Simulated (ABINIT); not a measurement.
# SiC (Moissanite): G0W0 in ABINIT against the wavefunction cutoff in GW, part 2 of 2

Aim: move the wavefunction cutoff in GW of a G0W0 run on SiC (Moissanite) over a wide range.

ABINIT 10.8.3; PBE and many-body steps on it, plane waves. Known limits of the many-body steps: not at the basis limit.

So far. Step 2 (Screening, 6×6×4 mesh, 75 bands, screening to 163.3 eV): Local fields lower ε∞ by 9 %. Step 5 (18.5 Ha): The gap on the mesh goes from 2.33 eV to 2.86 eV, a correction of +0.53 eV.

## Step 6: Screening, 6×6×4 mesh, 75 bands, screening to 163.3 eV

This step: RPA screening on PBE, plane waves, norm-conserving pseudopotentials.

File run.abi:

```
acell 3*1.0 Angstrom
rprim 
  3.075999999976 0.000000000005 0.000000000000
  -1.537999999993 2.663894142018 0.000000000000
  0.000000000000 0.000000000000 5.048000000000
ntypat 2
znucl 14 6
natom 4
typat 1 1 2 2
xred 
  0.333333333333 0.666666666667 0.000000000000
  0.666666666667 0.333333333333 0.500000000000
  0.333333333333 0.666666666667 0.385000000000
  0.666666666667 0.333333333333 0.885000000000
pp_dirpath "pseudos"
pseudos "Si.upf, C.upf"
ecut 37
ngkpt 6 6 4
nshiftk 1
shiftk 0 0 0
kptopt 1
chksymbreak 0
istwfk *1
occopt 1
irdwfk 1
optdriver 3
nband 75
ecuteps 6
inclvkb 2
awtr 1
symchi 1
ecutwfn 27.8
indata_prefix "in"
outdata_prefix "out"
tmpdata_prefix "tmp"
```

Started as:

```sh
OMP_NUM_THREADS=1 mpirun -n 4 abinit run.abi > log
```

What it wrote:

```text
.Version 10.8.3 of ABINIT. v10.8.2 released Aug 2026.

 Symmetries : space group P6_3 m c (#186); Bravais hP (primitive hexag.)
[... echo of the input left out ...]
== DATASET  1 ==================================================================
-   mpi_nproc: 4, omp_nthreads: 1 (-1 if OMP is not activated)

--- !DatasetInfo
iteration_state: {dtset: 1, }
dimensions: {natom: 4, nkpt: 21, mband: 75, nsppol: 1, nspinor: 1, nspden: 1, mpw: 1972, }
cutoff_energies: {ecut:  27.8, pawecutdg:  -1.0, }
[...]
--------------------------------------------------------------------------------
[... chi0 elements left out ...]
 For q-point:  0.000010 0.000020 0.000030
  dielectric constant =   6.8396
  dielectric constant without local fields =   7.4939

  Average fulfillment of the sum rule on Im[epsilon] for q-point    1 :     77.21  [%]
[... wings left out ...]
  q-point number  2        q = ( 0.166667, 0.000000, 0.000000) [r.l.u.]
--------------------------------------------------------------------------------
[... chi0 elements left out ...]
  Average fulfillment of the sum rule on Im[epsilon] for q-point    2 :     88.04  [%]

 [... 19 further q-points ...]
```

The job ended after 63 s (4 MPI ranks of Arm Neoverse V1, shared host; peak memory 0.73 GiB; 4.2 min of CPU time).

This step gave:

```
ε∞ with local fields, on this mesh, along the program's q direction : 6.840
the same without local fields                                       : 7.494
plasma frequency                                                    : 23.09 eV
plane waves in the screening matrix                                 : 197
```

## Step 7: 27.8 Ha

This step: G0W0 on PBE, plane waves, norm-conserving pseudopotentials.

run.abi, as its differences from that of step 6:

```diff
@@ -25,8 +25,19 @@
 irdwfk 1
-optdriver 3
+optdriver 4
 nband 75
+gwcalctyp 0
+ecutsigx 27.8
+symsigma 1
+nkptgw 3
+kptgw 
+  0.0000000000 0.0000000000 0.0000000000
+  0.3333333333 0.3333333333 0.0000000000
+  0.5000000000 0.0000000000 0.0000000000
+bdgw 
+  6 10
+  7 10
+  7 10
 ecuteps 6
-inclvkb 2
-awtr 1
-symchi 1
+irdscr 1
+ppmodel 1
 ecutwfn 27.8
```

What it wrote:

```text
.Version 10.8.3 of ABINIT. v10.8.2 released Aug 2026.

 Symmetries : space group P6_3 m c (#186); Bravais hP (primitive hexag.)
[... echo of the input left out ...]
== DATASET  1 ==================================================================
-   mpi_nproc: 4, omp_nthreads: 1 (-1 if OMP is not activated)

--- !DatasetInfo
iteration_state: {dtset: 1, }
dimensions: {natom: 4, nkpt: 21, mband: 75, nsppol: 1, nspinor: 1, nspden: 1, mpw: 1972, }
cutoff_energies: {ecut:  27.8, pawecutdg:  -1.0, }
[...]
Band     E0 <VxcDFT>   SigX SigC(E0)      Z dSigC/dE  Sig(E)    E-E0       E
[...]
9   9.734 -10.592  -6.058  -4.015   0.822  -0.216 -10.165   0.427  10.161
       10  11.338 -11.768  -6.940  -4.072   0.811  -0.233 -11.155   0.613  11.951

== END DATASET(S) ==============================================================
================================================================================

 -outvars: echo values of variables after computation  --------
           etotal      0.0000000000E+00
            nband          75
             nkpt          21
          spgroup         186
 [... the other variables as echoed above ...]

 Calculation completed.
```

Elapsed: 17 s, on 4 MPI ranks; peak memory 0.8 GiB.

This step gave:

```
G0W0 gap on the points computed              : 2.877 eV
starting gap on the mesh                     : 2.329 eV
k of the valence top                         : 0, 0, 0
k of the conduction bottom                   : 0.3333, 0.3333, 0
least direct G0W0 gap on the computed points : 4.917 eV
```

Against the run before, the gap moves by +0.013 eV.

## Step 8: Screening, 6×6×4 mesh, 75 bands, screening to 163.3 eV

This step: RPA screening on PBE, plane waves, norm-conserving pseudopotentials.

run.abi, as its differences from that of step 7:

```diff
@@ -25,20 +25,8 @@
 irdwfk 1
-optdriver 4
+optdriver 3
 nband 75
-gwcalctyp 0
-ecutsigx 27.8
-symsigma 1
-nkptgw 3
-kptgw 
-  0.0000000000 0.0000000000 0.0000000000
-  0.3333333333 0.3333333333 0.0000000000
-  0.5000000000 0.0000000000 0.0000000000
-bdgw 
-  6 10
-  7 10
-  7 10
 ecuteps 6
-irdscr 1
-ppmodel 1
-ecutwfn 27.8
+inclvkb 2
+awtr 1
+symchi 1
 indata_prefix "in"
```

What it wrote:

```text
.Version 10.8.3 of ABINIT. v10.8.2 released Aug 2026.

 Symmetries : space group P6_3 m c (#186); Bravais hP (primitive hexag.)
[... echo of the input left out ...]
== DATASET  1 ==================================================================
-   mpi_nproc: 4, omp_nthreads: 1 (-1 if OMP is not activated)

--- !DatasetInfo
iteration_state: {dtset: 1, }
dimensions: {natom: 4, nkpt: 21, mband: 75, nsppol: 1, nspinor: 1, nspden: 1, mpw: 3018, }
cutoff_energies: {ecut:  37.0, pawecutdg:  -1.0, }
[...]
--------------------------------------------------------------------------------
[... chi0 elements left out ...]
 For q-point:  0.000010 0.000020 0.000030
  dielectric constant =   6.8383
  dielectric constant without local fields =   7.4924

  Average fulfillment of the sum rule on Im[epsilon] for q-point    1 :     77.21  [%]
[... wings left out ...]
  q-point number  2        q = ( 0.166667, 0.000000, 0.000000) [r.l.u.]
--------------------------------------------------------------------------------
[... chi0 elements left out ...]
  Average fulfillment of the sum rule on Im[epsilon] for q-point    2 :     88.04  [%]

 [... 19 further q-points ...]
```

It took 68 s on 4 MPI ranks; peak memory 0.92 GiB; 4.5 min of CPU time.

Numbers from this step:

```yaml
eps_infinity_with_local_fields_on_this_mesh_along_the_program_s_q_direction: 6.838
the_same_without_local_fields: 7.492
plasma_frequency: 23.09 eV
plane_waves_in_the_screening_matrix: 197
```

## Step 9: 37 Ha

This step: G0W0 on PBE, plane waves, norm-conserving pseudopotentials.

run.abi, as its differences from that of step 8:

```diff
@@ -25,8 +25,19 @@
 irdwfk 1
-optdriver 3
+optdriver 4
 nband 75
+gwcalctyp 0
+ecutsigx 37
+symsigma 1
+nkptgw 3
+kptgw 
+  0.0000000000 0.0000000000 0.0000000000
+  0.3333333333 0.3333333333 0.0000000000
+  0.5000000000 0.0000000000 0.0000000000
+bdgw 
+  6 10
+  7 10
+  7 10
 ecuteps 6
-inclvkb 2
-awtr 1
-symchi 1
+irdscr 1
+ppmodel 1
 indata_prefix "in"
```

What it wrote:

```text
.Version 10.8.3 of ABINIT. v10.8.2 released Aug 2026.

 Symmetries : space group P6_3 m c (#186); Bravais hP (primitive hexag.)
[... echo of the input left out ...]
== DATASET  1 ==================================================================
-   mpi_nproc: 4, omp_nthreads: 1 (-1 if OMP is not activated)

--- !DatasetInfo
iteration_state: {dtset: 1, }
dimensions: {natom: 4, nkpt: 21, mband: 75, nsppol: 1, nspinor: 1, nspden: 1, mpw: 3018, }
cutoff_energies: {ecut:  37.0, pawecutdg:  -1.0, }
[...]
Band     E0 <VxcDFT>   SigX SigC(E0)      Z dSigC/dE  Sig(E)    E-E0       E
[...]
9   9.734 -10.592  -6.058  -4.015   0.822  -0.216 -10.165   0.427  10.161
       10  11.338 -11.767  -6.941  -4.072   0.811  -0.233 -11.156   0.612  11.950

== END DATASET(S) ==============================================================
================================================================================

 -outvars: echo values of variables after computation  --------
           etotal      0.0000000000E+00
            nband          75
             nkpt          21
          spgroup         186
 [... the other variables as echoed above ...]

 Calculation completed.
```

Elapsed: 17 s, on 4 MPI ranks; peak memory 0.95 GiB.

Numbers from this step:

| Quantity | Value |
| --- | --- |
| G0W0 gap on the points computed | 2.879 eV |
| starting gap on the mesh | 2.329 eV |
| k of the valence top | 0, 0, 0 |
| k of the conduction bottom | 0.3333, 0.3333, 0 |
| least direct G0W0 gap on the computed points | 4.919 eV |

Against the run before, the gap moves by +0.002 eV.

## Step 10: Side by side

Times are wall times on 4 MPI ranks of Arm Neoverse V1, shared host, good to a factor of about two. A run's time includes the screening step that it read.

```tsv
run	mesh	bands	screening cutoff (eV)	DFT gap (eV)	gap on the mesh (eV)	direct (eV)	ε∞ used	time
11.1 Ha	6×6×4	75	163.3	2.329	2.809	4.859	6.91	71 s
18.5 Ha	6×6×4	75	163.3	2.329	2.864	4.905	6.85	58 s
27.8 Ha	6×6×4	75	163.3	2.329	2.877	4.917	6.84	79 s
37 Ha	6×6×4	75	163.3	2.329	2.879	4.919	6.84	85 s
```

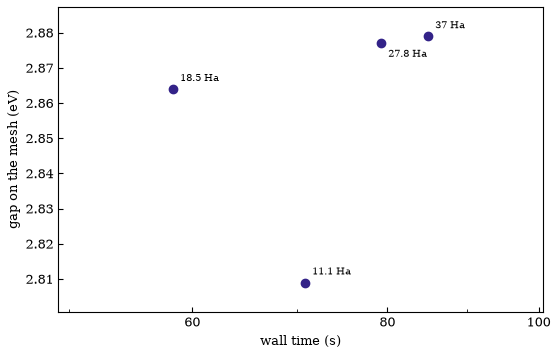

Result against wall time.

## Step 11: Outcome

```
11.1 Ha      : 2.809 eV
18.5 Ha      : 2.864 eV
27.8 Ha      : 2.877 eV
37 Ha        : 2.879 eV
known limits : not at the basis limit
```

In words: The setting moved: wavefunction cutoff in GW. From 11.1 Ha to 37 Ha the gap moves by +0.07 eV. It holds to 0.03 eV from 18.5 Ha on. Bands and screening cutoff are coupled, so a series along one setting does not show full convergence. The exchange cutoff follows the wavefunction cutoff here. Bands and cutoff are finite, so the gap is not at the basis limit. The miss can reach some tenths of an eV and take either sign; the mesh is an error of its own. In the G0W0 runs levels were corrected at 3 k points alone, so a gap called «on the mesh» is the least over those, and an edge elsewhere would be missed.

[Paths, hosts, dates, memory and timing lines, banners, echoed tables and standing remarks are left out of the program output.]

[Logs are printed without paths, hosts, clocks, repeated set-up lines and the standing remarks that a program may print on its own settings, such as how far it seeks lower states.]

[Runs of the session that timed out or met a known fault of the program may be left out.]

[Hosts, paths, dates, database ids (printed as entryN), source tags and the programs' standing remarks are cut or masked in the printed files.]

[G0W0 gaps are taken among the corrected bands and points alone; a level outside them can change the order at an edge.]

[Where the unnamed code stands beside ABINIT at settings called matched, ABINIT's density can come from a denser mesh and the files from another edition; pairs whose starting gaps differed by over 0.03 eV were left out, so agreement reads better than it is.]
